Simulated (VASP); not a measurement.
# Neighbours in LiZn, shell by shell

LiZn in the cubic space group Fd3̄m, a = 6.091 Å. This is the relaxed structure, by r²SCAN in VASP.

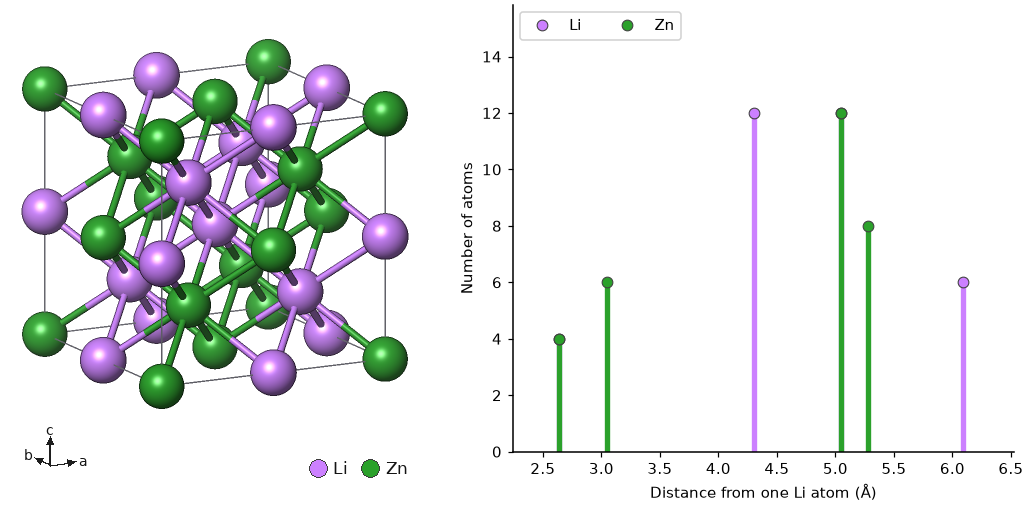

Counting outward from one Li, the atoms come in shells: 4 Li at 2.64 Å, 4 Zn at 2.64 Å, 6 Zn at 3.05 Å and 12 Li at 4.31 Å. These are the distances at which a pair distribution function of the crystal peaks. The nearest atoms are Li themselves.

```
distance (Å)  element  atoms
       2.638       Li      4
       2.638       Zn      4
       3.046       Zn      6
       4.307       Li     12
       5.051       Li     12
       5.051       Zn     12
       5.275       Zn      8
       6.091       Li      6
```

The relaxed cell's volume is 6.7 % smaller than the measured one.

Run time: 4.2 min on 2 MPI ranks of AMD EPYC 7R43 (Zen 3), shared host (VASP, cell relaxation, r2SCAN, LiZn, 4 atoms, k-mesh 6×6×6, cutoff 700 eV).
